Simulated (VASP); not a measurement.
# Run report: Se, geometry relaxation (part 1 of 2)

- system: Se (1 atom in the cell)
- method: Kohn-Sham DFT of a periodic cell, r2SCAN with rVV10, VASP PAW PBE potentials, recommended, no spin polarisation (VASP 6.6.1)

The structure derives from an entry of the Crystallography Open Database.

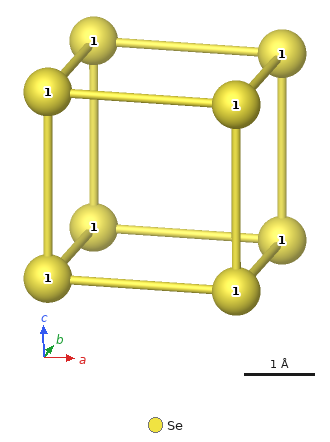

Figure 1. The structure as given in the input (ball-and-stick view of the cell of the calculation, seen slightly off an axis; atoms are numbered from 1 in the order of the input). Near neighbours in the crystal (not all of them lie inside the picture): Se has 6 Se at 2.80 Å.

INCAR:
```
SYSTEM = Se
ALGO = Normal
BPARAM = 11.95
CPARAM = 0.0093
EDIFF = 1E-7
EDIFFG = -0.002
ENCUT = 520
IBRION = 2
ISIF = 3
ISMEAR = 0
IVDW_NL = 2
LASPH = .True.
LCHARG = .False.
LMIXTAU = .True.
LREAL = .False.
LUSE_VDW = .True.
LWAVE = .False.
METAGGA = R2SCAN
NELM = 60
NSW = 80
PREC = Accurate
PSTRESS = 0.001
SIGMA = 0.1
```

KPOINTS:
```
k-points
0
Gamma
  21 21 21
  0 0 0
```

POSCAR:
```
Se                                      
1.0
    1.9844027651      1.1456959055      1.6162911115
   -1.9844027651      1.1456959055      1.6162911115
    0.0000000000     -2.2913918111      1.6162911115
  Se            
     1
Direct
     0.0000000000000000    0.0000000000000000    0.0000000000000000
```

Hardware: 1 thread of AMD EPYC (Zen 3), 1656 GiB of memory available, shared host.

Run as:
```bash
cat potpaw_PBE.64/Se/POTCAR > POTCAR
mpirun -np 1 vasp_std > vasp.out
```

OSZICAR:
```
N       E                     dE             d eps       ncg     rms          rms(c)
DAV:   1    -0.348470553104E+00   -0.34847E+00   -0.29643E+03 12509   0.747E+02
DAV:   2    -0.149451963330E+02   -0.14597E+02   -0.13814E+02 17269   0.857E+01
DAV:   3    -0.152170404355E+02   -0.27184E+00   -0.27112E+00 14329   0.132E+01
DAV:   4    -0.152174379102E+02   -0.39747E-03   -0.39747E-03 18872   0.583E-01
DAV:   5    -0.152174383432E+02   -0.43304E-06   -0.43287E-06 14616   0.129E-02    0.392E+00
DAV:   6    -0.138293405981E+02    0.13881E+01   -0.20267E-01 13895   0.427E+00    0.248E+00
DAV:   7    -0.143570214581E+02   -0.52768E+00   -0.17802E-01 13034   0.437E+00    0.198E-01
DAV:   8    -0.139445242258E+02    0.41250E+00   -0.14273E-01 13839   0.357E+00    0.146E-01
DAV:   9    -0.139502908775E+02   -0.57667E-02   -0.18514E-03 16611   0.545E-01    0.459E-02
DAV:  10    -0.139484884622E+02    0.18024E-02   -0.12475E-04 15519   0.130E-01    0.910E-02
DAV:  11    -0.139518767347E+02   -0.33883E-02   -0.98257E-04 12733   0.356E-01    0.441E-02
DAV:  12    -0.139520766398E+02   -0.19991E-03   -0.69380E-05 14504   0.102E-01    0.379E-02
DAV:  13    -0.139520829995E+02   -0.63597E-05   -0.10761E-06 17066   0.111E-02    0.405E-02
DAV:  14    -0.139520824661E+02    0.53344E-06   -0.33349E-08 12446   0.200E-03    0.330E-02
DAV:  15    -0.139520943935E+02   -0.11927E-04   -0.50640E-06 12754   0.285E-02    0.258E-03
DAV:  16    -0.139520944824E+02   -0.88865E-07   -0.11262E-07 16205   0.400E-03
   1 F= -.13952081E+02 E0= -.13951131E+02  d E =-.139521E+02
       N       E                     dE             d eps       ncg     rms          rms(c)
DAV:   1    -0.139520993140E+02   -0.49205E-05   -0.20950E-04 13909   0.961E-02    0.139E-02
DAV:   2    -0.139520967940E+02    0.25200E-05   -0.58960E-06 16086   0.206E-02    0.710E-03
DAV:   3    -0.139520958029E+02    0.99109E-06   -0.35139E-06 12894   0.166E-02    0.173E-03
DAV:   4    -0.139520962208E+02   -0.41783E-06   -0.20134E-07 14861   0.472E-03    0.153E-03
DAV:   5    -0.139520959081E+02    0.31269E-06   -0.27906E-08  8190   0.210E-03    0.551E-04
DAV:   6    -0.139520959830E+02   -0.74875E-07   -0.22052E-08  6818   0.180E-03
   2 F= -.13952082E+02 E0= -.13951132E+02  d E =-.149160E-05
       N       E                     dE             d eps       ncg     rms          rms(c)
DAV:   1    -0.139520960632E+02   -0.15517E-06   -0.21788E-06 14126   0.985E-03    0.139E-03
DAV:   2    -0.139520960304E+02    0.32812E-07   -0.57387E-08  8344   0.212E-03
   3 F= -.13952082E+02 E0= -.13951132E+02  d E =-.153999E-05
       N       E                     dE             d eps       ncg     rms          rms(c)
DAV:   1    -0.139520960481E+02    0.15150E-07   -0.50556E-06 14609   0.149E-02    0.217E-03
DAV:   2    -0.139520960024E+02    0.45665E-07   -0.20134E-07 13524   0.399E-03
   4 F= -.13952082E+02 E0= -.13951132E+02  d E =-.151346E-05
       N       E                     dE             d eps       ncg     rms          rms(c)
DAV:   1    -0.139520957486E+02    0.29950E-06   -0.23085E-05 14140   0.319E-02    0.465E-03
DAV:   2    -0.139520955434E+02    0.20521E-06   -0.87756E-07 15834   0.822E-03    0.236E-03
DAV:   3    -0.139520955059E+02    0.37461E-07   -0.44268E-07 12712   0.594E-03
   5 F= -.13952082E+02 E0= -.13951132E+02  d E =-.102006E-05
       N       E                     dE             d eps       ncg     rms          rms(c)
DAV:   1    -0.139520963354E+02   -0.79205E-06   -0.17371E-05 14014   0.278E-02    0.416E-03
DAV:   2    -0.139520961957E+02    0.13977E-06   -0.44088E-07 15743   0.573E-03    0.220E-03
DAV:   3    -0.139520961287E+02    0.67004E-07   -0.26614E-07 12838   0.424E-03
   6 F= -.13952082E+02 E0= -.13951132E+02  d E =-.164027E-05
       N       E                     dE             d eps       ncg     rms          rms(c)
DAV:   1    -0.139520961648E+02    0.30894E-07   -0.17808E-07 11382   0.293E-03    0.424E-04
DAV:   2    -0.139520961423E+02    0.22464E-07   -0.10533E-08  6447   0.930E-04
   7 F= -.13952082E+02 E0= -.13951132E+02  d E =-.165364E-05
       N       E                     dE             d eps       ncg     rms          rms(c)
DAV:   1    -0.139520961163E+02    0.48480E-07   -0.52449E-08  6664   0.157E-03    0.216E-04
DAV:   2    -0.139520961133E+02    0.29923E-08   -0.77175E-09  6412   0.831E-04
   8 F= -.13952082E+02 E0= -.13951132E+02  d E =-.162447E-05
       N       E                     dE             d eps       ncg     rms          rms(c)
DAV:   1    -0.139520969273E+02   -0.81101E-06   -0.37491E-05 14658   0.380E-02    0.280E-03
DAV:   2    -0.139520968733E+02    0.53975E-07   -0.61794E-07 15316   0.693E-03
   9 F= -.13952083E+02 E0= -.13951133E+02  d E =-.760304E-06
       N       E                     dE             d eps       ncg     rms          rms(c)
DAV:   1    -0.139520985862E+02   -0.16589E-05   -0.33723E-04 14560   0.113E-01    0.844E-03
DAV:   2    -0.139520980299E+02    0.55626E-06   -0.58870E-06 15526   0.214E-02    0.495E-03
DAV:   3    -0.139520983156E+02   -0.28574E-06   -0.25754E-06 14245   0.176E-02    0.688E-04
DAV:   4    -0.139520988727E+02   -0.55706E-06   -0.20025E-07 14147   0.474E-03    0.488E-04
DAV:   5    -0.139520986593E+02    0.21344E-06   -0.57790E-08  8036   0.235E-03    0.412E-04
DAV:   6    -0.139520989407E+02   -0.28139E-06   -0.96959E-08 12019   0.339E-03    0.641E-05
DAV:   7    -0.139520989431E+02   -0.24799E-08   -0.20904E-09  6496   0.540E-04
  10 F= -.13952085E+02 E0= -.13951136E+02  d E =-.283094E-05
       N       E                     dE             d eps       ncg     rms          rms(c)
DAV:   1    -0.139520989715E+02   -0.30848E-07   -0.13442E-03 14539   0.227E-01    0.167E-02
DAV:   2    -0.139520972154E+02    0.17561E-05   -0.22135E-05 15344   0.415E-02    0.987E-03
DAV:   3    -0.139520984674E+02   -0.12520E-05   -0.85987E-06 14665   0.320E-02    0.128E-03
DAV:   4    -0.139520999331E+02   -0.14657E-05   -0.61036E-07 14350   0.840E-03    0.963E-04
DAV:   5    -0.139520992153E+02    0.71775E-06   -0.29372E-07 14616   0.522E-03    0.741E-04
DAV:   6    -0.139521000833E+02   -0.86797E-06   -0.37374E-07 12691   0.661E-03    0.112E-04
DAV:   7    -0.139521000852E+02   -0.19311E-08   -0.52117E-09  6657   0.803E-04
  11 F= -.13952086E+02 E0= -.13951137E+02  d E =-.397473E-05
```

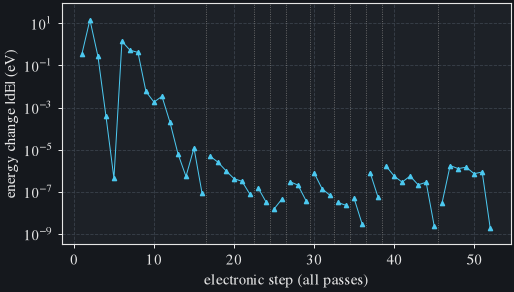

Figure 2. Convergence of the self-consistent field: energy change |dE| against the electronic step. Each stretch between dotted lines is the SCF of one geometry step of a relaxation. The 11 ionic steps take 2 to 16 electronic steps each. The density is held fixed in the first few steps, and dE rises again when its update begins.

Parts of OUTCAR:
```
SYSTEM = Se
   BPARAM = 11.95
   EDIFF = 1E-7
   EDIFFG = -0.002
   ENCUT = 520
   IBRION = 2
   ISIF = 3
   ISMEAR = 0
   IVDW_NL = 2
   LASPH = .True.
   LREAL = .False.
   METAGGA = R2SCAN
   NELM = 60
   NSW = 80
   PREC = Accurate
   PSTRESS = 0.001

 ion  position               nearest neighbor table
   1  0.000  0.000  0.000-

  LATTYP: Found a trigonal (rhomboedric) cell.
 ALAT       =     2.8040810258
 COS(alpha) =    -0.0016327713

  Lattice vectors:

 A1 = (   1.9844027651,   1.1456959055,   1.6162911115)
 A2 = (  -1.9844027651,   1.1456959055,   1.6162911115)
 A3 = (   0.0000000000,  -2.2913918111,   1.6162911115)

Analysis of symmetry for initial positions (statically):
=====================================================================
 Subroutine PRICEL returns:
 Original cell was already a primitive cell.

 Routine SETGRP: Setting up the symmetry group for a
 trigonal (rhombohedral) supercell.

 Subroutine GETGRP returns: Found 12 space group operations
 (whereof 12 operations were pure point group operations)
 out of a pool of 12 trial point group operations.

The static configuration has the point symmetry D_3d.

Analysis of symmetry for dynamics (positions and initial velocities):
=====================================================================
 Subroutine PRICEL returns:
 Original cell was already a primitive cell.

 Routine SETGRP: Setting up the symmetry group for a
 trigonal (rhombohedral) supercell.

 Subroutine GETGRP returns: Found 12 space group operations
 (whereof 12 operations were pure point group operations)
 out of a pool of 12 trial point group operations.

The dynamic configuration has the point symmetry D_3d.

 Subroutine INISYM returns: Found 12 space group operations
 (whereof 12 operations are pure point group operations),
 and found     1 'primitive' translations

----------------------------------------------------------------------------------------

                                     Primitive cell

  volume of cell :      22.0480

  direct lattice vectors                    reciprocal lattice vectors
     1.984402765  1.145695906  1.616291112     0.251964978  0.145471993  0.206233475
    -1.984402765  1.145695906  1.616291112    -0.251964978  0.145471993  0.206233475
     0.000000000 -2.291391811  1.616291112     0.000000000 -0.290943986  0.206233475

  length of vectors
     2.804081026  2.804081026  2.804081559     0.356624028  0.356624028  0.356623961

  position of ions in fractional coordinates (direct lattice)
     0.000000000  0.000000000  0.000000000

  ion indices of the primitive-cell ions
   primitive index   ion index
                 1           1

----------------------------------------------------------------------------------------

 KPOINTS: k-points

Automatic generation of k-mesh.
 Grid dimensions read from file:
 generate k-points for:   21   21   21

 Generating k-lattice:

  Cartesian coordinates                     Fractional coordinates (reciprocal lattice)
     0.011998332  0.006927238  0.009820642     0.047619048 -0.000000000 -0.000000000
    -0.011998332  0.006927238  0.009820642    -0.000000000  0.047619048 -0.000000000
     0.000000000 -0.013854476  0.009820642     0.000000000  0.000000000  0.047619048

  Length of vectors
     0.016982097  0.016982097  0.016982093

  Shift w.r.t. Gamma in fractional coordinates (k-lattice)
     0.000000000  0.000000000  0.000000000

 Subroutine IBZKPT returns following result:
 ===========================================

 Found    891 irreducible k-points:

 Following reciprocal coordinates:
            Coordinates               Weight
  0.000000  0.000000  0.000000      1.000000
  0.047619 -0.000000  0.000000      6.000000
  0.095238 -0.000000  0.000000      6.000000
  0.142857 -0.000000  0.000000      6.000000
  0.190476 -0.000000  0.000000      6.000000
  0.238095 -0.000000  0.000000      6.000000
  0.285714 -0.000000  0.000000      6.000000
  0.333333  0.000000  0.000000      6.000000
  0.380952 -0.000000  0.000000      6.000000
  0.428571  0.000000 -0.000000      6.000000
  0.476190 -0.000000 -0.000000      6.000000
  0.047619  0.047619  0.000000      6.000000
  0.095238  0.047619  0.000000     12.000000
  0.142857  0.047619  0.000000     12.000000
  0.190476  0.047619 -0.000000     12.000000
  0.238095  0.047619  0.000000     12.000000
  0.285714  0.047619 -0.000000     12.000000
  0.333333  0.047619  0.000000     12.000000
  0.380952  0.047619  0.000000     12.000000
  0.428571  0.047619 -0.000000     12.000000
  0.476190  0.047619  0.000000     12.000000
 -0.476190  0.047619  0.000000     12.000000
 -0.428571  0.047619  0.000000     12.000000
 -0.380952  0.047619  0.000000     12.000000
 [... further k-points ...]
   k-points           NKPTS =    891   k-points in BZ     NKDIM =    891   number of bands    NBANDS=      7
   number of dos      NEDOS =    301   number of ions     NIONS =      1
   total plane-waves  NPLWV =  13824
   dimension x,y,z NGX =    24 NGY =   24 NGZ =   24
   dimension x,y,z NGXF=    48 NGYF=   48 NGZF=   48
   ions per type =               1
   NGX,Y,Z   is equivalent  to a cutoff of  14.23, 14.23, 14.23 a.u.
   NGXF,Y,Z  is equivalent  to a cutoff of  28.46, 28.46, 28.46 a.u.
 SYSTEM =  Se
   PREC   = accura    normal or accurate (medium, high low for compatibility)
   ISTART =      0    job   : 0-new  1-cont  2-samecut
   ICHARG =      2    charge: 1-file 2-atom 10-const
   ISPIN  =      1    spin polarized calculation?
   LNONCOLLINEAR =      F non collinear calculations
   LSORBIT =      F    spin-orbit coupling
   LASPH  =      T    aspherical Exc in radial PAW
   ENCUT  =  520.0 eV  38.22 Ry    6.18 a.u.   5.21  5.21  5.21*2*pi/ulx,y,z
   NELM   =     60;   NELMIN=  2; NELMDL= -5     # of ELM steps
   EDIFF  = 0.1E-06   stopping-criterion for ELM
   LREAL  =      F    real-space projection
   EDIFFG = -.2E-02   stopping-criterion for IOM
   NSW    =     80    number of steps for IOM
   IBRION =      2    ionic relax: 0-MD 1-quasi-New 2-CG
   NFREE  =      1    steps in history (QN), initial steepest desc. (CG)
   ISIF   =      3    stress and relaxation
   ISYM   =      2    0-nonsym 1-usesym 2-fastsym
   POTIM  = 0.5000    time-step for ionic-motion
   TEBEG  =    0.0;   TEEND  =   0.0 temperature during run
   PSTRESS=    0.0 pullay stress
   NELECT =       6.0000    total number of electrons
   NUPDOWN=      -1.0000    fix difference up-down
   EMIN   =  10.00;   EMAX   =-10.00  energy-range for DOS
   EFERMI =   0.00;   METHOD = LEGACY
   ISMEAR =     0;   SIGMA  =   0.10  broadening in eV -4-tet -1-fermi 0-gaus
   EFERMI_NEDOS =   21; number of points for ismear=-14 and -15
   IALGO  =     38    algorithm
   IMIX   =      4    mixing-type and parameters
     AMIX     =   0.40;   BMIX     =  1.00
     AMIX_MAG =   1.60;   BMIX_MAG =  1.00
  volume/ion in A,a.u.               =      22.05       148.79
  Fermi-wavevector in a.u.,A,eV,Ry     =   1.060886  2.004783 15.313063  1.125478
  Thomas-Fermi vector in A             =   2.196282
   LORBIT       =      0    0 simple, 1 ext, 2 COOP (PROOUT), +10 PAW based schemes
   METAGGA = R2SCAN    functional components
   LHFCALC =     F    Hartree Fock is set to
   AEXX    =    0.0000 exact exchange contribution
   IVDW_NL    =     2    kernel type
   BPARAM     =11.9500
   IVDW    =     0    specifies the selected vdW correction
   LEPSILON=     F    determine dielectric tensor
   LRPA    =     F    only Hartree local field effects (RPA)
 conjugate gradient relaxation of ions
 non-spin polarized calculation
 Gauss-broadening in eV      SIGMA  =   0.10
  energy-cutoff  :      520.00
  volume of cell :       22.05
 maximum number of plane-waves:       624
 NGX is ok and might be reduce to    24
   NGX = 11   NGY = 11   NGZ = 11

--------------------------------------- Ionic step        1  -------------------------------------------

 number of electron       5.9999999 magnetization

 Free energy of the ion-electron system (eV)
  ---------------------------------------------------
  ext. energy  EPLUGINS =         0.00000000
  ---------------------------------------------------
  free energy    TOTEN  =       -13.95209448 eV

  energy without entropy =      -13.95019552  energy(sigma->0) =      -13.95114500

------------------------ aborting loop because EDIFF is reached ----------------------------------------

  FORCE on cell =-STRESS in cart. coord.  units (eV):
  Direction    XX          YY          ZZ          XY          YZ          ZX
  --------------------------------------------------------------------------------------
  -------------------------------------------------------------------------------------
  Total        0.0025572      0.0025572      0.0084174      0.0000000     -0.0000000      0.0000000
  in kB        0.1858289      0.1858290      0.6116725      0.0000000     -0.0000000      0.0000000
  external PRESSURE =       0.3267768 kB  Pullay stress =       0.0010000 kB

 VOLUME and BASIS-vectors are now :
 -----------------------------------------------------------------------------
  energy-cutoff  :      520.00
  volume of cell :       22.05
      direct lattice vectors                 reciprocal lattice vectors
     1.984402765  1.145695906  1.616291112     0.251964978  0.145471993  0.206233475
    -1.984402765  1.145695906  1.616291112    -0.251964978  0.145471993  0.206233475
     0.000000000 -2.291391811  1.616291112     0.000000000 -0.290943986  0.206233475
```

Cost: the VASP run behind this took 36 min on one MPI rank of AMD EPYC 7R13 (Zen 3). The machine was shared with other jobs.
